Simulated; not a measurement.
# Au4N: geometry relaxation (part 1 of 2)

The run: geometry relaxation of Au4N (slab, 5 atoms in the cell). Method and program: DFT r2SCAN, scalar-relativistic, plane waves, PAW, no spin polarisation.

The structure derives from a Materials Project entry. The input holds or restrains some coordinates. It belongs to a series of runs on one base structure; here: N put at a top Au site. Figures and captions count atoms from 1; the log counts them from 0 in places.

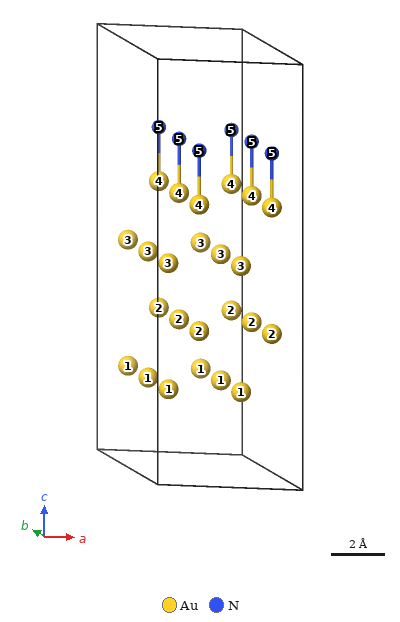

Figure 1. The structure as given in the input (ball-and-stick view of the 2 × 3 repeat of the cell, with the vacuum cut short, seen slightly off an axis; atoms are numbered from 1 in the order of the input). An atom can appear more than once, as a periodic image.

### Input
```yaml
crystal:
  lattice:
    - [2.8398620076, 0.0, 0.0]
    - [-1.4199310038, 2.55070365, 0.0]
    - [0.0, 0.0, 26.2852585514]
  atoms:
    - { symbol: Au, position: [0.3358534942, 0.6717069885, 0.3233751718] }
    - { symbol: Au, position: [0.6641465058, 0.3282930115, 0.4157622987] }
    - { symbol: Au, position: [0.3342664549, 0.6725118674, 0.5079115964] }
    - { symbol: Au, position: [0.6646489856, 0.3296274622, 0.6008443803] }
    - { symbol: "N", position: [0.6646489856, 0.3296274622, 0.679976187] }
basis:
  ecutwfc: 500
kpoints:
  mp_grid: { grid: [12, 11, 1] }
hamiltonian:
  xc: r2scan
scf:
  occupations: { method: gaussian, width: 0.1 }
output:
  forces: true
  eigenvalues: true
  write_density: true
  write_potential: true
  elf: true
  volumetric_format: npy
relax:
  adjacent_minimum: "off"
  f_tol: 0.03
  max_steps: 70
  constraints: [{ sites: [0, 1] }]
efield:
  axis: 3
  dipole_correction: true
  ramp_width: 0.04
```

Hardware: 2 threads of Intel Xeon @ 2.50GHz (Skylake/Cascade Lake), 189 GiB of memory available, shared host.

Launched with:
```bash
dft run input.yaml --threads 2 --pin off --max-ram 5120MiB --backend cpu --events-out ev --progress --plain --runs-dir out
```

### What the program printed
```
Engine: dft, x86_64-unknown-linux-gnu
Pseudopotentials: kind: paw
Pseudopotential: Au, paw, valence charge 19, recommended cutoff 500 eV (meta_gga), Au.paw
Pseudopotential: N, paw, valence charge 5, recommended cutoff 500 eV (meta_gga), N.paw
Functional definition: r2SCAN
  parameter k0 = 0.174
  parameter k1 = 0.065
  parameter a1 = 4.9479
  exchange = r2scan_x(k0 = k0, k1 = k1, a1 = a1)
  correlation = r2scan_c
Crystal: 5 atoms, lattice volume = 190.401 Å³
Basis set: ecut = 500 eV, 4823 PW (Γ), exchange–correlation on 96×96×768 points (64 copies of the dense FFT grid, shifted against one another)
Bands: 49, of which v1, the nominal top of the filled ones, is band 41 counted from 1 (40 counted from 0)
Symmetry: 1 space group operations
Space group: P1 (ITA 1), of the structure as read, at distance tolerance 5.8e-5 Å
k-points: 67 of 132 (time reversal used)
Non-local potential: Au, projectors of the file, l = 0: 3, l = 1: 2, l = 2: 2, l = 3: 1
Non-local potential: N, projectors of the file, l = 0: 2, l = 1: 2, l = 2: 1
PAW form: soft (Blöchl's): semilocal exchange-correlation on the pseudo side does not see the compensation charge
PAW frozen core: Au, regenerated for the run's functional (the file was generated under x = pbe(κ = 0.804, μ = 0.2195149727645171), c = pbe(β = 0.06672455060314922))
PAW frozen core: N, regenerated for the run's functional (the file was generated under x = pbe(κ = 0.804, μ = 0.2195149727645171), c = pbe(β = 0.06672455060314922))
PAW one-centre angular grid: Au, 590 points (default); XC on 160 Gauss nodes
PAW one-centre angular grid: N, 302 points (default); XC on 160 Gauss nodes
Initial density: superposition of atomic densities (neutral atoms: chi_scale 0, normalization atom), corrected by the library's trained network
Initial wavefunctions: pseudopotential atomic-orbital guess
Functional: x = r2scan, c = r2scan; τ floored in thin density (d = 2e-4 eV/Å³)
SCF iter   1: F=—  HF=-53033.077584 eV  |F-HF|=—  |Δ(HF+E_count)|=         —  Δρ=1.45e-2  dr2=2.06e0  dr2_τ=4.93e-2  ethr=1.77e-3  p=-0.129 e·Å  D=-1.23e-1 V/Å  ΔV_dip=3.23 eV  dr2_dipole=1.11e0  V_vac-E_F(+/−)=7.97/4.73 eV  ⟨swp⟩=10.1  Hψ=15364  notcnv=0  defer=30
efield: sawtooth ramp at fractional position 0.9817 (placed from the atoms, in the widest stretch of the axis that holds none; the zero of the levels goes with the place), width 0.0400; the density the first Hamiltonian is built on has a dipole p = -0.129 e·Å; the dipole correction subtracts the counter field D = -1.23e-1 V/Å, which shifts the + side's vacuum level by +3.23 eV against the − side's; the planar-averaged density in the ramp window peaks in size at 2.7e-5 e/Å³
preconditioner: auto → LDOS  [metal: Δε(μ)=0.023 eV  Ē_g=9.256 eV  σ=0.100 eV  W_gap=0.13  n_scr=18 (ndim 8)  ℏωp=18.8 eV  f_vac=0.533  D(μ)=4.38/eV (n_scr^D=16)  β→1.0]
SCF iter   2: F=—  HF=-53033.053153 eV  |F-HF|=—  |Δ(HF+E_count)|=   2.44e-2  Δρ=8.55e-3  dr2=1.55e-1  dr2_τ=2.98e-2  ethr=1.77e-3  p=-0.116 e·Å  D=-1.11e-1 V/Å  ΔV_dip=2.91 eV  dr2_dipole=1.85e-2  V_vac-E_F(+/−)=7.87/4.96 eV  ⟨swp⟩=3.2  Hψ=5745  notcnv=0  defer=127
SCF iter   3: F=—  HF=-53033.035787 eV  |F-HF|=—  |Δ(HF+E_count)|=   1.74e-2  Δρ=4.20e-3  dr2=4.64e-2  dr2_τ=7.86e-3  ethr=1.91e-4  p=-0.110 e·Å  D=-1.04e-1 V/Å  ΔV_dip=2.74 eV  dr2_dipole=6.10e-3  V_vac-E_F(+/−)=7.86/5.12 eV  ⟨swp⟩=2.3  Hψ=6261  notcnv=0  defer=127
SCF iter   4: F=—  HF=-53033.027630 eV  |F-HF|=—  |Δ(HF+E_count)|=   8.16e-3  Δρ=1.33e-3  dr2=9.57e-3  dr2_τ=9.55e-5  ethr=5.72e-5  p=-0.110 e·Å  D=-1.04e-1 V/Å  ΔV_dip=2.74 eV  dr2_dipole=1.58e-3  V_vac-E_F(+/−)=7.86/5.13 eV  ⟨swp⟩=2.6  Hψ=5935  notcnv=0  defer=123
SCF iter   5: F=—  HF=-53033.027680 eV  |F-HF|=—  |Δ(HF+E_count)|=   4.96e-5  Δρ=5.33e-4  dr2=1.54e-3  dr2_τ=4.15e-5  ethr=1.18e-5  p=-0.110 e·Å  D=-1.04e-1 V/Å  ΔV_dip=2.74 eV  dr2_dipole=1.80e-4  V_vac-E_F(+/−)=7.86/5.12 eV  ⟨swp⟩=1.8  Hψ=3827  notcnv=0  defer=123
SCF iter   6: F=—  HF=-53033.027581 eV  |F-HF|=—  |Δ(HF+E_count)|=   9.84e-5  Δρ=2.11e-4  dr2=3.45e-4  dr2_τ=7.88e-6  ethr=1.91e-6  p=-0.109 e·Å  D=-1.03e-1 V/Å  ΔV_dip=2.72 eV  dr2_dipole=1.04e-6  V_vac-E_F(+/−)=7.86/5.14 eV  ⟨swp⟩=2.3  Hψ=4718  notcnv=0  defer=123
SCF iter   7: F=—  HF=-53033.027581 eV  |F-HF|=—  |Δ(HF+E_count)|=   3.13e-7  Δρ=7.56e-5  dr2=4.02e-5  dr2_τ=1.42e-6  ethr=4.26e-7  p=-0.109 e·Å  D=-1.04e-1 V/Å  ΔV_dip=2.72 eV  dr2_dipole=6.81e-6  V_vac-E_F(+/−)=7.86/5.13 eV  ⟨swp⟩=2.1  Hψ=4345  notcnv=0  defer=123
SCF iter   8: F=-53033.027582 eV  HF=-53033.027584 eV  |F-HF|=1.44e-6  |Δ(HF+E_count)|=   2.54e-6  Δρ=2.84e-5  dr2=3.02e-6  dr2_τ=1.39e-7  ethr=2.78e-8  p=-0.109 e·Å  D=-1.03e-1 V/Å  ΔV_dip=2.72 eV  dr2_dipole=4.44e-7  V_vac-E_F(+/−)=7.85/5.13 eV  ⟨swp⟩=24.1  Hψ=33978  notcnv=0
SCF 1 converged in 8 iterations: F = -53033.027582 eV  dr2 = 3.02e-6
  Residual-converged pass: ⟨swp⟩=1.0  Hψ=3551  notcnv=0  max |occ|·‖R‖ = 7.0e-9 eV (tolerance 1.0e-8 eV)  dr2=3.02e-6  dr2_τ=1.39e-7  dr2_onsite=1.28e-7  max |Δocc| = 2.7e-10
  greatest PAW one-centre occupation: 1.003 electrons in one spin orbital (limit 2), on the Au atom at site 3 (counted from 0), in its partial waves of l = 0
relax step   1: F+E_penalty+E_count = -53033.02758216 eV  Δ(F+E_penalty+E_count) = +0.000e0 eV  max|allowed force component| = 1.560e0 eV/Å  Δτ_max = 0.0000 Å  (8 SCF iters, dr2 threshold 2.25e-5 eV, accepted)
Initial density: handed on by an earlier stage of this run
Initial wavefunctions: those handed on with the density
iter 1 solved again at ethr=7.82e-4 eV; its pass at ethr=3.10e-3 eV (dr2=6.34e-1 eV) is discarded
SCF iter   1: F=—  HF=-53032.772762 eV  |F-HF|=—  |Δ(HF+E_count)|=         —  Δρ=1.35e-2  dr2=6.14e-1  dr2_τ=9.66e-1  ethr=7.82e-4  p=-0.109 e·Å  D=-1.03e-1 V/Å  ΔV_dip=2.72 eV  dr2_dipole=5.76e-2  V_vac-E_F(+/−)=7.86/5.14 eV  ⟨swp⟩=1.1  Hψ=11338  notcnv=0  defer=124
efield: sawtooth ramp at fractional position 0.9817 (handed on by an earlier solve), width 0.0400; the density the first Hamiltonian is built on has a dipole p = -0.109 e·Å; the dipole correction subtracts the counter field D = -1.03e-1 V/Å, which shifts the + side's vacuum level by +2.72 eV against the − side's; the planar-averaged density in the ramp window peaks in size at 2.8e-5 e/Å³
preconditioner: auto → LDOS  [metal: Δε(μ)=0.019 eV  Ē_g=9.309 eV  σ=0.100 eV  W_gap=0.10  n_scr=18 (ndim 8)  ℏωp=18.8 eV  f_vac=0.538  D(μ)=4.12/eV (n_scr^D=16)  β→1.0]
SCF iter   2: F=—  HF=-53033.153922 eV  |F-HF|=—  |Δ(HF+E_count)|=   3.81e-1  Δρ=5.23e-3  dr2=1.50e-1  dr2_τ=4.44e-3  ethr=7.58e-4  p=-0.102 e·Å  D=-9.69e-2 V/Å  ΔV_dip=2.55 eV  dr2_dipole=1.81e-2  V_vac-E_F(+/−)=7.73/5.18 eV  ⟨swp⟩=2.1  Hψ=5246  notcnv=0  defer=124
SCF iter   3: F=—  HF=-53033.154164 eV  |F-HF|=—  |Δ(HF+E_count)|=   2.42e-4  Δρ=3.65e-3  dr2=7.39e-2  dr2_τ=1.70e-3  ethr=1.85e-4  p=-0.105 e·Å  D=-1.00e-1 V/Å  ΔV_dip=2.63 eV  dr2_dipole=6.07e-3  V_vac-E_F(+/−)=7.77/5.14 eV  ⟨swp⟩=2.0  Hψ=5175  notcnv=0  defer=124
SCF iter   4: F=—  HF=-53033.145719 eV  |F-HF|=—  |Δ(HF+E_count)|=   8.44e-3  Δρ=1.61e-3  dr2=1.72e-2  dr2_τ=6.89e-4  ethr=9.12e-5  p=-0.106 e·Å  D=-1.00e-1 V/Å  ΔV_dip=2.64 eV  dr2_dipole=1.62e-3  V_vac-E_F(+/−)=7.78/5.14 eV  ⟨swp⟩=2.1  Hψ=5315  notcnv=0  defer=126
SCF iter   5: F=—  HF=-53033.143982 eV  |F-HF|=—  |Δ(HF+E_count)|=   1.74e-3  Δρ=5.84e-4  dr2=1.50e-3  dr2_τ=5.10e-5  ethr=2.13e-5  p=-0.106 e·Å  D=-1.01e-1 V/Å  ΔV_dip=2.66 eV  dr2_dipole=3.03e-4  V_vac-E_F(+/−)=7.80/5.15 eV  ⟨swp⟩=2.5  Hψ=5241  notcnv=0  defer=126
SCF iter   6: F=—  HF=-53033.144023 eV  |F-HF|=—  |Δ(HF+E_count)|=   4.12e-5  Δρ=2.05e-4  dr2=2.86e-4  dr2_τ=1.53e-5  ethr=1.85e-6  p=-0.108 e·Å  D=-1.02e-1 V/Å  ΔV_dip=2.69 eV  dr2_dipole=8.79e-6  V_vac-E_F(+/−)=7.82/5.13 eV  ⟨swp⟩=2.0  Hψ=4969  notcnv=0  defer=126
SCF iter   7: F=-53033.143988 eV  HF=-53033.143996 eV  |F-HF|=7.45e-6  |Δ(HF+E_count)|=   2.71e-5  Δρ=6.57e-5  dr2=1.38e-5  dr2_τ=9.62e-7  ethr=1.23e-7  p=-0.108 e·Å  D=-1.02e-1 V/Å  ΔV_dip=2.69 eV  dr2_dipole=4.39e-6  V_vac-E_F(+/−)=7.83/5.14 eV  ⟨swp⟩=22.7  Hψ=37076  notcnv=0
SCF 2 converged in 7 iterations: F = -53033.143988 eV  dr2 = 1.38e-5
relax step   2: F+E_penalty+E_count = -53033.14398836 eV  Δ(F+E_penalty+E_count) = -1.164e-1 eV  max|allowed force component| = 9.320e-1 eV/Å  Δτ_max = 0.1301 Å  (7 SCF iters, dr2 threshold 1.00e-4 eV, accepted)
SCF iter   1: F=—  HF=-53032.916358 eV  |F-HF|=—  |Δ(HF+E_count)|=         —  Δρ=8.15e-3  dr2=2.75e-1  dr2_τ=6.31e-1  ethr=2.25e-3  p=-0.108 e·Å  D=-1.02e-1 V/Å  ΔV_dip=2.69 eV  dr2_dipole=3.16e-4  V_vac-E_F(+/−)=7.78/5.10 eV  ⟨swp⟩=4.0  Hψ=7353  notcnv=0  defer=126
efield: sawtooth ramp at fractional position 0.9817 (handed on by an earlier solve), width 0.0400; the density the first Hamiltonian is built on has a dipole p = -0.108 e·Å; the dipole correction subtracts the counter field D = -1.02e-1 V/Å, which shifts the + side's vacuum level by +2.69 eV against the − side's; the planar-averaged density in the ramp window peaks in size at 2.4e-5 e/Å³
preconditioner: auto → LDOS  [metal: Δε(μ)=0.010 eV  Ē_g=9.409 eV  σ=0.100 eV  W_gap=0.05  n_scr=18 (ndim 8)  ℏωp=18.8 eV  f_vac=0.540  D(μ)=4.51/eV (n_scr^D=16)  β→1.0]
SCF iter   2: F=—  HF=-53033.178638 eV  |F-HF|=—  |Δ(HF+E_count)|=   2.62e-1  Δρ=4.39e-3  dr2=8.38e-2  dr2_τ=1.81e-3  ethr=3.40e-4  p=-0.103 e·Å  D=-9.75e-2 V/Å  ΔV_dip=2.56 eV  dr2_dipole=1.33e-2  V_vac-E_F(+/−)=7.72/5.16 eV  ⟨swp⟩=2.1  Hψ=5868  notcnv=0  defer=123
SCF iter   3: F=—  HF=-53033.174093 eV  |F-HF|=—  |Δ(HF+E_count)|=   4.54e-3  Δρ=2.59e-3  dr2=4.91e-2  dr2_τ=1.45e-3  ethr=1.03e-4  p=-0.104 e·Å  D=-9.86e-2 V/Å  ΔV_dip=2.59 eV  dr2_dipole=4.83e-3  V_vac-E_F(+/−)=7.72/5.13 eV  ⟨swp⟩=2.0  Hψ=5177  notcnv=0  defer=123
SCF iter   4: F=—  HF=-53033.170403 eV  |F-HF|=—  |Δ(HF+E_count)|=   3.69e-3  Δρ=1.36e-3  dr2=1.04e-2  dr2_τ=3.05e-4  ethr=6.06e-5  p=-0.104 e·Å  D=-9.85e-2 V/Å  ΔV_dip=2.59 eV  dr2_dipole=1.78e-3  V_vac-E_F(+/−)=7.72/5.14 eV  ⟨swp⟩=2.0  Hψ=4729  notcnv=0  defer=123
SCF iter   5: F=—  HF=-53033.169791 eV  |F-HF|=—  |Δ(HF+E_count)|=   6.12e-4  Δρ=4.30e-4  dr2=1.31e-3  dr2_τ=4.33e-5  ethr=1.28e-5  p=-0.105 e·Å  D=-9.95e-2 V/Å  ΔV_dip=2.62 eV  dr2_dipole=1.12e-4  V_vac-E_F(+/−)=7.74/5.12 eV  ⟨swp⟩=2.0  Hψ=4926  notcnv=0  defer=123
SCF iter   6: F=—  HF=-53033.169708 eV  |F-HF|=—  |Δ(HF+E_count)|=   8.30e-5  Δρ=1.63e-4  dr2=1.97e-4  dr2_τ=1.24e-5  ethr=1.61e-6  p=-0.105 e·Å  D=-9.96e-2 V/Å  ΔV_dip=2.62 eV  dr2_dipole=4.81e-5  V_vac-E_F(+/−)=7.75/5.13 eV  ⟨swp⟩=2.0  Hψ=4736  notcnv=0  defer=123
SCF iter   7: F=-53033.169678 eV  HF=-53033.169689 eV  |F-HF|=1.08e-5  |Δ(HF+E_count)|=   1.89e-5  Δρ=6.03e-5  dr2=1.72e-5  dr2_τ=5.70e-7  ethr=6.70e-8  p=-0.105 e·Å  D=-9.99e-2 V/Å  ΔV_dip=2.63 eV  dr2_dipole=2.11e-6  V_vac-E_F(+/−)=7.75/5.13 eV  ⟨swp⟩=22.5  Hψ=36967  notcnv=0
SCF 3 converged in 7 iterations: F = -53033.169678 eV  dr2 = 1.72e-5
relax step   3: F+E_penalty+E_count = -53033.16967823 eV  Δ(F+E_penalty+E_count) = -2.569e-2 eV  max|allowed force component| = 3.532e-1 eV/Å  Δτ_max = 0.0545 Å  (7 SCF iters, dr2 threshold 5.43e-5 eV, accepted)
SCF iter   1: F=—  HF=-53033.150842 eV  |F-HF|=—  |Δ(HF+E_count)|=         —  Δρ=3.50e-3  dr2=4.82e-2  dr2_τ=9.15e-2  ethr=9.59e-4  p=-0.105 e·Å  D=-9.99e-2 V/Å  ΔV_dip=2.63 eV  dr2_dipole=1.07e-2  V_vac-E_F(+/−)=7.74/5.11 eV  ⟨swp⟩=3.0  Hψ=5356  notcnv=0  defer=125
efield: sawtooth ramp at fractional position 0.9817 (handed on by an earlier solve), width 0.0400; the density the first Hamiltonian is built on has a dipole p = -0.105 e·Å; the dipole correction subtracts the counter field D = -9.99e-2 V/Å, which shifts the + side's vacuum level by +2.63 eV against the − side's; the planar-averaged density in the ramp window peaks in size at 3.2e-5 e/Å³
preconditioner: auto → LDOS  [metal: Δε(μ)=0.015 eV  Ē_g=9.404 eV  σ=0.100 eV  W_gap=0.08  n_scr=18 (ndim 8)  ℏωp=18.8 eV  f_vac=0.539  D(μ)=4.15/eV (n_scr^D=16)  β→1.0]
SCF iter   2: F=—  HF=-53033.174180 eV  |F-HF|=—  |Δ(HF+E_count)|=   2.33e-2  Δρ=1.35e-3  dr2=1.10e-2  dr2_τ=2.91e-4  ethr=5.95e-5  p=-0.106 e·Å  D=-1.00e-1 V/Å  ΔV_dip=2.64 eV  dr2_dipole=9.40e-4  V_vac-E_F(+/−)=7.77/5.13 eV  ⟨swp⟩=2.0  Hψ=5656  notcnv=0  defer=126
SCF iter   3: F=—  HF=-53033.174538 eV  |F-HF|=—  |Δ(HF+E_count)|=   3.57e-4  Δρ=9.09e-4  dr2=4.54e-3  dr2_τ=1.30e-4  ethr=1.36e-5  p=-0.107 e·Å  D=-1.01e-1 V/Å  ΔV_dip=2.66 eV  dr2_dipole=5.72e-5  V_vac-E_F(+/−)=7.78/5.12 eV  ⟨swp⟩=2.0  Hψ=4795  notcnv=0  defer=126
SCF iter   4: F=—  HF=-53033.173835 eV  |F-HF|=—  |Δ(HF+E_count)|=   7.02e-4  Δρ=4.32e-4  dr2=7.72e-4  dr2_τ=2.48e-5  ethr=5.61e-6  p=-0.106 e·Å  D=-1.01e-1 V/Å  ΔV_dip=2.66 eV  dr2_dipole=4.89e-5  V_vac-E_F(+/−)=7.79/5.13 eV  ⟨swp⟩=2.0  Hψ=4660  notcnv=0  defer=126
SCF iter   5: F=—  HF=-53033.173781 eV  |F-HF|=—  |Δ(HF+E_count)|=   5.47e-5  Δρ=1.72e-4  dr2=2.17e-4  dr2_τ=5.08e-6  ethr=9.53e-7  p=-0.106 e·Å  D=-1.01e-1 V/Å  ΔV_dip=2.66 eV  dr2_dipole=2.69e-5  V_vac-E_F(+/−)=7.78/5.13 eV  ⟨swp⟩=2.3  Hψ=5083  notcnv=0  defer=126
SCF iter   6: F=-53033.173764 eV  HF=-53033.173775 eV  |F-HF|=1.16e-5  |Δ(HF+E_count)|=   5.55e-6  Δρ=5.65e-5  dr2=1.23e-5  dr2_τ=7.81e-7  ethr=2.21e-8  p=-0.106 e·Å  D=-1.01e-1 V/Å  ΔV_dip=2.66 eV  dr2_dipole=4.55e-6  V_vac-E_F(+/−)=7.78/5.13 eV  ⟨swp⟩=21.8  Hψ=35727  notcnv=0
SCF 4 converged in 6 iterations: F = -53033.173764 eV  dr2 = 1.23e-5
relax step   4: F+E_penalty+E_count = -53033.17376369 eV  Δ(F+E_penalty+E_count) = -4.085e-3 eV  max|allowed force component| = 4.215e-3 eV/Å  Δτ_max = 0.0364 Å  (6 SCF iters, dr2 threshold 1.79e-5 eV, accepted)
iter 1 solved again at ethr=1.52e-8 eV; its pass at ethr=3.10e-3 eV (dr2=1.23e-5 eV) is discarded
SCF iter   1: F=—  HF=-53033.173775 eV  |F-HF|=—  |Δ(HF+E_count)|=         —  Δρ=5.65e-5  dr2=1.23e-5  dr2_τ=7.81e-7  ethr=1.52e-8  p=-0.106 e·Å  D=-1.01e-1 V/Å  ΔV_dip=2.66 eV  dr2_dipole=4.55e-6  V_vac-E_F(+/−)=7.78/5.13 eV  ⟨swp⟩=1.0  Hψ=8174  notcnv=0
efield: sawtooth ramp at fractional position 0.9817 (handed on by an earlier solve), width 0.0400; the density the first Hamiltonian is built on has a dipole p = -0.106 e·Å; the dipole correction subtracts the counter field D = -1.01e-1 V/Å, which shifts the + side's vacuum level by +2.66 eV against the − side's; the planar-averaged density in the ramp window peaks in size at 3.2e-5 e/Å³
preconditioner: auto → LDOS  [metal: Δε(μ)=0.002 eV  Ē_g=9.390 eV  σ=0.100 eV  W_gap=0.01  n_scr=18 (ndim 8)  ℏωp=18.8 eV  f_vac=0.539  D(μ)=4.33/eV (n_scr^D=16)  β→1.0]
SCF iter   2: F=—  HF=-53033.173779 eV  |F-HF|=—  |Δ(HF+E_count)|=   3.51e-6  Δρ=5.42e-5  dr2=1.84e-5  dr2_τ=7.01e-7  ethr=1.52e-8  p=-0.106 e·Å  D=-1.01e-1 V/Å  ΔV_dip=2.65 eV  dr2_dipole=8.36e-8  V_vac-E_F(+/−)=7.78/5.13 eV  ⟨swp⟩=2.0  Hψ=5150  notcnv=0
SCF iter   3: F=—  HF=-53033.173776 eV  |F-HF|=—  |Δ(HF+E_count)|=   2.97e-6  Δρ=1.19e-5  dr2=1.43e-6  dr2_τ=2.90e-8  ethr=1.52e-8  p=-0.106 e·Å  D=-1.01e-1 V/Å  ΔV_dip=2.65 eV  dr2_dipole=6.86e-7  V_vac-E_F(+/−)=7.78/5.13 eV  ⟨swp⟩=2.0  Hψ=4623  notcnv=0
SCF iter   4: F=—  HF=-53033.173776 eV  |F-HF|=—  |Δ(HF+E_count)|=   2.92e-7  Δρ=6.61e-6  dr2=2.14e-7  dr2_τ=1.54e-8  ethr=1.76e-9  p=-0.106 e·Å  D=-1.01e-1 V/Å  ΔV_dip=2.65 eV  dr2_dipole=3.28e-9  V_vac-E_F(+/−)=7.78/5.13 eV  ⟨swp⟩=2.0  Hψ=4547  notcnv=0
SCF iter   5: F=-53033.173776 eV  HF=-53033.173776 eV  |F-HF|=2.82e-8  |Δ(HF+E_count)|=   3.18e-8  Δρ=2.68e-6  dr2=4.47e-8  dr2_τ=1.15e-9  ethr=1.23e-10  p=-0.106 e·Å  D=-1.01e-1 V/Å  ΔV_dip=2.65 eV  dr2_dipole=1.04e-9  V_vac-E_F(+/−)=7.78/5.13 eV  ⟨swp⟩=15.6  Hψ=27359  notcnv=0
SCF 5 converged in 5 iterations: F = -53033.173776 eV  dr2 = 4.47e-8
relax step   5: F+E_penalty+E_count = -53033.17377602 eV  Δ(F+E_penalty+E_count) = -1.233e-5 eV  max|allowed force component| = 5.665e-3 eV/Å  Δτ_max = 0.0000 Å  (5 SCF iters, accepted)
iter 1 solved again at ethr=5.53e-11 eV; its pass at ethr=3.10e-3 eV (dr2=4.48e-8 eV) is discarded
SCF iter   1: F=—  HF=-53033.173776 eV  |F-HF|=—  |Δ(HF+E_count)|=         —  Δρ=2.68e-6  dr2=4.47e-8  dr2_τ=1.15e-9  ethr=5.53e-11  p=-0.106 e·Å  D=-1.01e-1 V/Å  ΔV_dip=2.65 eV  dr2_dipole=1.04e-9  V_vac-E_F(+/−)=7.78/5.13 eV  ⟨swp⟩=1.0  Hψ=9871  notcnv=0
efield: sawtooth ramp at fractional position 0.9817 (kept from the solve that this one continues, or follows in the run), width 0.0400; the density the first Hamiltonian is built on has a dipole p = -0.106 e·Å; the dipole correction subtracts the counter field D = -1.01e-1 V/Å, which shifts the + side's vacuum level by +2.65 eV against the − side's; the planar-averaged density in the ramp window peaks in size at 3.2e-5 e/Å³
SCF iter   2: F=-53033.173776 eV  HF=-53033.173776 eV  |F-HF|=1.29e-8  |Δ(HF+E_count)|=   7.71e-9  Δρ=1.62e-6  dr2=1.78e-8  dr2_τ=5.26e-10  ethr=5.52e-11  p=-0.106 e·Å  D=-1.01e-1 V/Å  ΔV_dip=2.65 eV  dr2_dipole=2.09e-10  V_vac-E_F(+/−)=7.78/5.13 eV  ⟨swp⟩=11.9  Hψ=25414  notcnv=0
SCF 6 converged in 2 iterations: F = -53033.173776 eV  dr2 = 1.78e-8
```

Time and hardware: the r2SCAN relaxation behind this (5 atoms in its input) took 9.2 min of wall time on 2 threads of Intel Xeon at 2.5 GHz (Skylake/Cascade Lake). The machine was shared, so the time is rough. The program was a development build.
